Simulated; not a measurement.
**C₂H₅NSi: inputs that go wrong**

3 inputs were typed for C₂H₅NSi. Each is run as it stands; the log then has to tell whether the result can be used.

Program: an electronic-structure code, Gaussian basis. Level of theory: the settings change from run to run. These are calculated values, not measurements.

## (1) The molecule

The structure was relaxed beforehand with PBE0-D4 in a triple-zeta def2 set.

SMILES `C1=N[SiH2]C1`, 9 atoms, charge 0, spin multiplicity 1.

Atoms are counted from 1 here; the program's logs count them from 0.

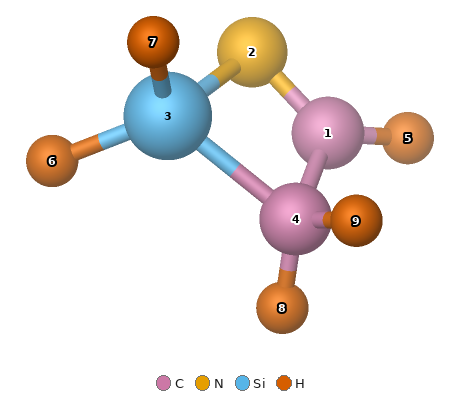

The structure; carbon pink, nitrogen amber, silicon blue, hydrogen orange; atoms are numbered from 1 in the order of the file.

## (2) Try 1

The input, in.yaml:

```yaml
crystal:
  periodic: [false, false, false]
  atoms:
    - {symbol: C, position_ang: [0.246881, -0.887841, -0.757705]}
    - {symbol: N, position_ang: [0.687179, 0.160561, -1.350787]}
    - {symbol: Si, position_ang: [0.153696, 1.133373, 0.045132]}
    - {symbol: C, position_ang: [-0.368058, -0.594658, 0.599368]}
    - {symbol: H, position_ang: [0.316120, -1.889838, -1.201284]}
    - {symbol: H, position_ang: [-0.914856, 2.123323, -0.250437]}
    - {symbol: H, position_ang: [1.246403, 1.805481, 0.795734]}
    - {symbol: H, position_ang: [-1.431826, -0.831949, 0.666818]}
    - {symbol: H, position_ang: [0.152862, -1.064753, 1.436062]}
basis:
  gaussian: {orbitals: 6-31G}
hamiltonian: {xc: {name: PBE0-DH}}
smearing: {width: 0.1}
output: {forces: true}
```

Command:

```sh
dft run in.yaml --threads 2 --pin off --events-out ev --progress --plain --max-ram 4352MiB
```

Standard output:

```text
Error: YAML parse error: error: line 16 column 1: unknown field `smearing`, expected one of crystal, accuracy, basis, kpoints, hamiltonian, magnetization, projection, total_charge, correlation, batch, efield, external_charges, scf, relax, neb, saddle, md, ramp, phonons, dielectric, real_time, elastic, magnetic_configurations, gw, evaluate, workflow, output, checkpoint, execution
  --> <input>:16:1
   |
14 |   gaussian: {orbitals: 6-31G}
15 | hamiltonian: {xc: {name: PBE0-DH}}
16 | smearing: {width: 0.1}
   | ^ unknown field `smearing`, expected one of crystal, accuracy, basis, kpoints, hamiltonian, magnetization, projection, total_charge, correlation, batch, efield, external_charges, scf, relax, neb, saddle, md, ramp, phonons, dielectric, real_time, elastic, magnetic_configurations, gw, evaluate, workflow, output, checkpoint, execution
17 | output: {forces: true}
   |
```

Wall time 0.05 s (2 threads of Arm Neoverse V1, shared host).

**Diagnosis.** Refused before any calculation. The input holds a key that doesn't belong there. Cure: remove the key, or spell it as the input reference has it.

## (3) Try 2

The input, in.yaml:

```yaml
crystal:
  periodic: [false, false, false]
  atoms:
    - {symbol: C, position_ang: [0.148129, -0.532704, -0.530394]}
    - {symbol: N, position_ang: [0.412307, 0.096336, -0.810472]}
    - {symbol: Si, position_ang: [0.092217, 0.680024, 0.027079]}
    - {symbol: C, position_ang: [-0.257640, -0.356795, 0.419557]}
    - {symbol: H, position_ang: [0.221284, -1.133903, -0.720771]}
    - {symbol: H, position_ang: [-0.548914, 1.486326, -0.175306]}
    - {symbol: H, position_ang: [0.747842, 1.263837, 0.477441]}
    - {symbol: H, position_ang: [-0.859096, -0.582364, 0.400091]}
    - {symbol: H, position_ang: [0.107003, -0.745327, 1.005243]}
basis:
  gaussian: {orbitals: STO-3G}
hamiltonian: {xc: {name: PBEsol}}
scf: {lower_state_search: off}
output: {forces: true}
```

Same command.

Standard output (excerpt; [...] marks lines left out):

```text
Functional definition: PBEsol
  name "PBEsol"
  cite "Perdew et al., Phys. Rev. Lett. 100, 136406 (2008) doi:10.1103/PhysRevLett.100.136406"
  cite "Perdew, Burke & Ernzerhof, Phys. Rev. Lett. 77, 3865 (1996) doi:10.1103/PhysRevLett.77.3865"
  parent pbesol
[...]
371 factors; integrals over basis functions are off by at most 4.7e-5 eV
[...]
a density is far from that of the atoms, so the factors are made again for it
418 factors; integrals over basis functions are off by at most 4.3e-5 eV
[...]
mean field -11209.60267674 eV, -411.9453002286 hartree, gradient 3.6e-6 eV, S^2 0.000000; 0 other end points of the search recorded, 0 dependent functions left out
[...]
reference -11209.60269259 eV, -411.9453008112 hartree; 19, 19 occupied and 10, 10 virtual orbitals, 418 factors
Total energy: -11209.60269259 eV, -411.9453008112 hartree
Atom 0 at     0.148129    -0.532704    -0.530394 Å, force   -77.142407  -182.596912    69.270395 eV/Å
Atom 1 at     0.412307     0.096336    -0.810472 Å, force   136.339043   176.294619  -206.090547 eV/Å
Atom 2 at     0.092217     0.680024     0.027079 Å, force   -18.161213   113.209968    61.533902 eV/Å
Atom 3 at    -0.257640    -0.356795     0.419557 Å, force     3.376330   -24.983801    66.026604 eV/Å
Atom 4 at     0.221284    -1.133903    -0.720771 Å, force     6.311424   -79.945169   -23.976502 eV/Å
Atom 5 at    -0.548914     1.486326    -0.175306 Å, force   -16.308861    19.053421    -5.049044 eV/Å
Atom 6 at     0.747842     1.263837     0.477441 Å, force    22.945008    19.314564    16.155751 eV/Å
Atom 7 at    -0.859096    -0.582364     0.400091 Å, force   -69.198775   -26.142434     1.081953 eV/Å
Atom 8 at     0.107003    -0.745327     1.005243 Å, force    11.839451   -14.204257    21.047487 eV/Å
Dipole moment:    -0.108466    -0.071742     0.293504 e Å
Checks for a lower state left out: stability, starts, cluster_reference, orbital_swaps, neighbouring_geometries, increment
```

Run time: 0.75 s. Hardware: 2 threads of Arm Neoverse V1, shared host.

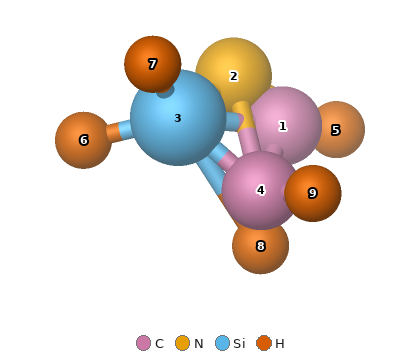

The geometry of this input.

Diagnosis: The run converged, but a converged run isn't a right one. The geometry is squeezed well below its size. The shortest distance is 0.63 Å (C1–H5), against 1.09 Å in the relaxed molecule. Its energy is no property of the relaxed molecule. Cure: use the relaxed coordinates.

## (4) Try 3

The input, in.yaml:

```yaml
crystal:
  periodic: [false, false, false]
  atoms:
    - {symbol: C, position_ang: [0.296278, -0.889460, -0.588596]}
    - {symbol: N, position_ang: [0.704817, 0.013271, -1.293279]}
    - {symbol: Si, position_ang: [0.086697, 1.238238, 0.098373]}
    - {symbol: C, position_ang: [-0.280449, -0.665820, 0.466144]}
    - {symbol: H, position_ang: [0.437563, -1.835475, -1.261133]}
    - {symbol: H, position_ang: [-0.953957, 2.016999, -0.308162]}
    - {symbol: H, position_ang: [1.185905, 1.664875, 0.843991]}
    - {symbol: H, position_ang: [-1.420545, -0.611174, 0.712391]}
    - {symbol: H, position_ang: [0.217282, -0.942270, 1.496048]}
basis:
  gaussian: {orbitals: aug-cc-pVDZ}
magnetization: {spin_polarized: true, initial_magnetization: 0}
hamiltonian: {xc: {name: r2SCAN0}, dispersion: d3bjatm}
relax: {f_tol: 0.0001, max_steps: 2}
output: {forces: true}
```

Same command.

Standard output:

```text
Functional definition: r2SCAN0
  name "r2SCAN0"
  cite "Bursch, Neugebauer, Ehlert & Grimme, J. Chem. Phys. 156, 134105 (2022) doi:10.1063/5.0086040"
  cite "Furness, Kaplan, Ning, Perdew & Sun, J. Phys. Chem. Lett. 11, 8208 (2020) doi:10.1021/acs.jpclett.0c02405"
  cite "Furness, Kaplan, Ning, Perdew & Sun, J. Phys. Chem. Lett. 11, 9248 (2020) doi:10.1021/acs.jpclett.0c03077"
  parent r2scan
  parameter a = 0.25
  parameter k0 = 0.174
  parameter k1 = 0.065
  parameter a1 = 4.9479
  exchange = (1 - a)*r2scan_x(k0 = k0, k1 = k1, a1 = a1) + a*exact_x
  correlation = r2scan_c
1495 factors; integrals over basis functions are off by at most 3.5e-4 eV
mean field evaluation 1: about -11502.7150 eV, gradient 5.0e1 eV
mean field evaluation 2: about -11464.6707 eV, gradient 9.1e1 eV
mean field evaluation 4: about -11514.7240 eV, gradient 1.2e1 eV
mean field evaluation 8: about -11515.3361 eV, gradient 9.7e-2 eV
mean field -11515.33614587 eV, -423.1807979856 hartree, gradient 8.0e-5 eV, S^2 0.000000; 0 other end points of the search recorded, 0 dependent functions left out
the calculation of the forces begins
reference -11515.33617367 eV, -423.1807990070 hartree; 19, 19 occupied and 122, 122 virtual orbitals, 1495 factors
relax step   1: F+E_penalty+E_count = -11515.39142473 eV  Δ(F+E_penalty+E_count) = +0.000e0 eV  max|allowed force component| = 1.848e1 eV/Å  Δτ_max = 0.0000 Å  (33 SCF iters, accepted)
these checks for a lower state are left out or cut short: starts, cluster_reference, orbital_swaps, neighbouring_geometries, increment
1495 factors; integrals over basis functions are off by at most 5.9e-4 eV
mean field evaluation 16: about -11517.2136 eV, gradient 1.4e1 eV
mean field -11518.27670339 eV, -423.2888614812 hartree, gradient 7.8e-5 eV, S^2 0.000000; 0 other end points of the search recorded, 0 dependent functions left out
the calculation of the forces begins
reference -11518.27672854 eV, -423.2888624056 hartree; 19, 19 occupied and 122, 122 virtual orbitals, 1495 factors
relax step   2: F+E_penalty+E_count = -11518.33150848 eV  Δ(F+E_penalty+E_count) = -2.940e0 eV  max|allowed force component| = 5.230e0 eV/Å  Δτ_max = 0.1948 Å  (37 SCF iters, accepted)
Error: geometry relaxation did not converge after 2 steps: max|allowed force component| = 5.23e0 eV/Å (threshold 1.0e-4). Raise `relax.max_steps` over both its present limit and 2, loosen `relax.f_tol`, or start from a geometry closer to equilibrium. Where this run's directory can be resumed (`checkpoint.write`), a resume goes on for up to `relax.max_steps` more
```

It took 22 s on 2 threads of Arm Neoverse V1, shared host; peak memory 0.47 GiB.

Diagnosis: It stopped unconverged. The relaxation is allowed too few steps for its threshold. The start was also shaken off the relaxed geometry, so there is far to go. Cure: raise relax.max_steps.

## (5) How the tries ended

```csv
try,level,ended,cause,time
1,PBE0-DH/6-31G,refused,the input holds a key that doesn't belong there,0.05 s
2,PBEsol/STO-3G,converged,the geometry is squeezed well below its size,0.75 s
3,r2SCAN0/aug-cc-pVDZ,not converged,the relaxation is allowed too few steps for its threshold,22 s
```

**Reading.** 1 refused, 1 converged, 1 not converged. A refusal costs next to no computing time. The dangerous case is the input that converges on a wrong geometry, charge, spin, basis or grid: often only a look at the input shows it.
